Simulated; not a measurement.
**Run report: EuFe$_{2}$As$_{2}$, geometry relaxation (part 1 of 4)**

- system: EuFe$_{2}$As$_{2}$ (I4/mmm, 5 atoms in the cell)
- method: DFT r2SCAN, scalar-relativistic, plane waves, PAW, spin-polarised

The structure derives from an entry of the Crystallography Open Database. It belongs to a series of runs on one base structure; here: volume × 0.980. Figures and captions count atoms from 1; the log counts them from 0 in places.

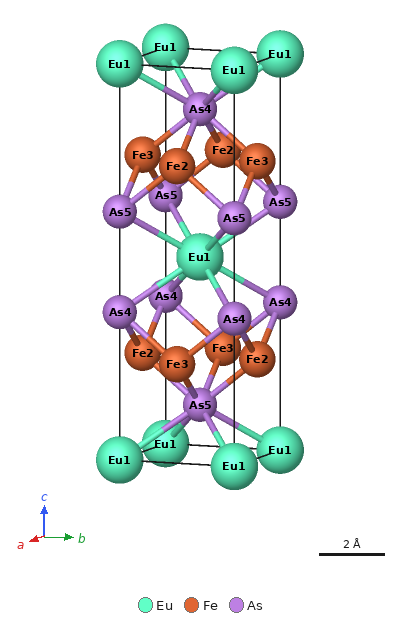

Figure 1. The starting structure (ball-and-stick view of the cell 2 times as large as that of the calculation, set on its symmetry axes, seen slightly off an axis; atoms are numbered from 1 in the order of the input). An atom can appear more than once, as a periodic image.

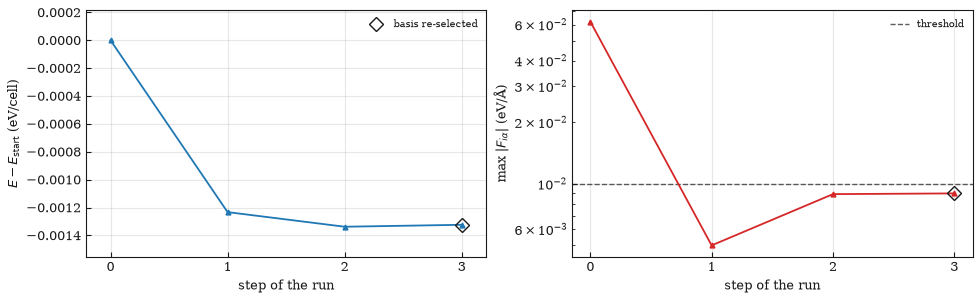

Figure 2. Progress of the relaxation, step by step (the first geometry is step 0 here and step 1 in the log).

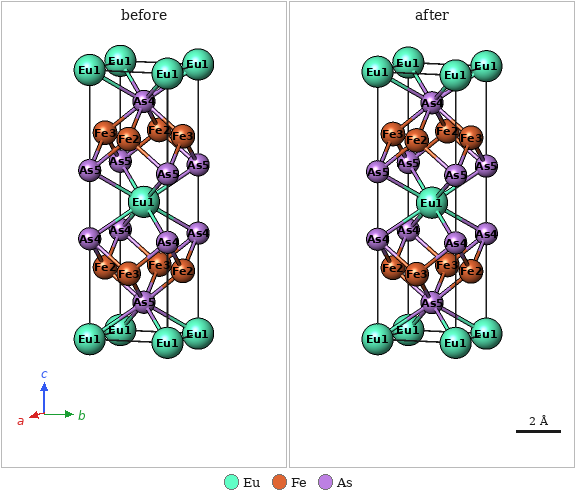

Figure 3. Before (left) and after (right) the relaxation, at one scale (ball-and-stick view of the cell 2 times as large as that of the calculation, set on its symmetry axes, seen slightly off an axis). After 2 geometry steps the energy has fallen by 1.3 meV per cell of the calculation. The largest force component goes from 0.062 to 0.009 eV/Å. The pressure goes from 1.58 to 1.33 GPa. The largest moves relative to the cell, 0.007 Å, are those of As4 and As5. Fe and Eu stay in place. The drawn cell changes at constant volume: a = b 3.822 → 3.834 Å (+0.3 %), c 12.389 → 12.309 Å (−0.6 %). The space group stays I4/mmm (No. 139). A last SCF at the same geometry on a re-selected plane-wave basis shifts the energy by +0.0 meV per cell of the calculation. (Atoms are counted from 1 in the order of the input.)

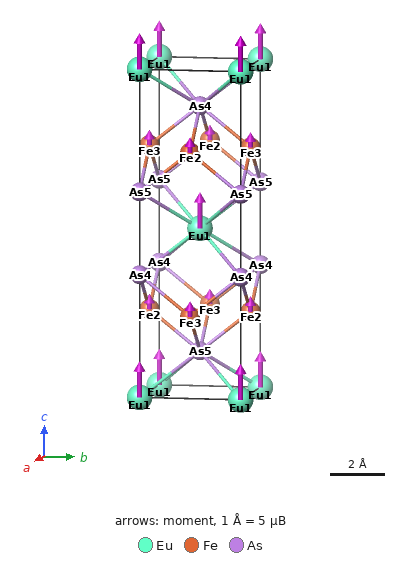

Figure 4. Magnetic moments of the sites as pink arrows (ball-and-stick view of the cell 2 times as large as that of the calculation, set on its symmetry axes, seen slightly off an axis; atoms are numbered from 1 in the order of the input); small moments hardly show. The run is collinear, so the axis drawn is arbitrary. Site moments: Eu1 (6.78 μB); Fe2, Fe3 (2.86 μB). They are counted near the atoms and needn't add up to the moment of the cell.

The input that produced these results follows, with the program's output.

### Input file
```yaml
crystal:
  lattice:
    - [0.0, 2.7022370896, 6.1945891581]
    - [2.7022370896, 0.0, 6.1945891581]
    - [2.7022370896, 2.7022370896, 0.0]
  atoms:
    - { symbol: Eu, position: [0.0, 0.0, 0.0], spin: 7.47 }
    - { symbol: Fe, position: [0.75, 0.75, 0.75], spin: 3.2 }
    - { symbol: Fe, position: [0.25, 0.25, 0.25], spin: 3.2 }
    - { symbol: As, position: [0.3731171398, 0.3731171398, 0.6268828602] }
    - { symbol: As, position: [0.6268828602, 0.6268828602, 0.3731171398] }
basis:
  ecutwfc: 500
  ecutrho_ratio: 4
kpoints:
  mp_grid: { grid: [8, 8, 8] }
hamiltonian:
  xc: r2scan
scf:
  occupations: { method: gaussian, width: 0.05 }
output:
  forces: true
  stress: true
  eigenvalues: true
  populations: true
magnetization:
  spin_polarized: true
relax:
  f_tol: 0.01
  max_steps: 40
  cell: { stress_tol: 0.1, fix: [volume] }
```

Command:
```bash
dft run input.yaml --threads 4 --pin off --max-ram 7168MiB --backend cpu --events-out ev --progress --plain --runs-dir out
```

### Output
```
Warning: where an SCF of this run starts from atoms to list the orders of its open shells, Eu (site 0, from 0) starts with 6.32 μB on its 4f shell and 0.68 μB on its 5d shell, in the place of the 7.47 μB that the deck gives it: its open shells can hold no more by Hund's first rule. To start from spheres of the given moment, type scf.initial_density.shell_occupations: []
Eu: projections on atomic orbitals take those of the free atom [Kr 4d10] 4f7 5s2 5p6 5d0 6s2, of charge +0.00 (hamiltonian.pseudopotentials.projection_atoms); the dataset's partial waves leave at most 1.0e-3 of an orbital's norm unspanned inside its sphere
Engine: dft, aarch64-unknown-linux-gnu
Pseudopotentials: kind: paw
Pseudopotential: Eu, paw, valence charge 17, recommended cutoff 500 eV (meta_gga), Eu.paw
Pseudopotential: Fe, paw, valence charge 16, recommended cutoff 500 eV (meta_gga), Fe.paw
Pseudopotential: As, paw, valence charge 15, recommended cutoff 500 eV (meta_gga), As.paw
Functional definition: r2SCAN
  parameter k0 = 0.174
  parameter k1 = 0.065
  parameter a1 = 4.9479
  exchange = r2scan_x(k0 = k0, k1 = k1, a1 = a1)
  correlation = r2scan_c
Crystal: 5 atoms, lattice volume = 90.467 Å³
Basis set: ecut = 500 eV, 2283 PW (Γ), exchange–correlation on 200×200×120 points (64 copies of the dense FFT grid, shifted against one another)
Bands: 56, of which v1, the nominal top of the filled ones, is band 40 counted from 1 (39 counted from 0)
Symmetry: 16 space group operations
Space group: I4/mmm (ITA 139), of the structure as read, at distance tolerance 4.5e-5 Å
Magnetic group: BNS 139.531 (UNI 1191), of the structure as read, at distance tolerance 4.5e-5 Å
k-points: 59 of 512
Non-local potential: Eu, projectors of the file, l = 0: 3, l = 1: 2, l = 2: 2, l = 3: 3
Non-local potential: Fe, projectors of the file, l = 0: 3, l = 1: 2, l = 2: 3, l = 3: 1
Non-local potential: As, projectors of the file, l = 0: 2, l = 1: 2, l = 2: 3, l = 3: 1
PAW form: soft (Blöchl's): semilocal exchange-correlation on the pseudo side does not see the compensation charge
PAW frozen core: Eu, regenerated for the run's functional (the file was generated under x = pbe(κ = 0.804, μ = 0.2195149727645171), c = pbe(β = 0.06672455060314922))
PAW frozen core: Fe, regenerated for the run's functional (the file was generated under x = pbe(κ = 0.804, μ = 0.2195149727645171), c = pbe(β = 0.06672455060314922))
PAW frozen core: As, regenerated for the run's functional (the file was generated under x = pbe(κ = 0.804, μ = 0.2195149727645171), c = pbe(β = 0.06672455060314922))
PAW one-centre angular grid: Eu, 2702 points (default); XC on 160 Gauss nodes
PAW one-centre angular grid: Fe, 590 points (default); XC on 160 Gauss nodes
PAW one-centre angular grid: As, 590 points (default); XC on 160 Gauss nodes
Initial density: superposition of atomic densities (chi_scale 0.1, normalization cell)
Starting moments: Σ|m| = 13.87 μB on 3 of 5 sites
Initial wavefunctions: pseudopotential atomic-orbital guess
Functional: x = r2scan, c = r2scan; τ floored in thin density (d = 2e-4 eV/Å³)
iter 1 solved again at ethr=1.32e-3 eV; its pass at ethr=3.10e-3 eV (dr2=1.05e0 eV) is discarded
```

The r2SCAN fixed-volume relaxation behind this (5 atoms in its input) took 3.6 min (wall time) on 4 threads of Arm Neoverse V1, with a peak memory of 1.4 GiB. The host was shared with other jobs. The program was a development build.
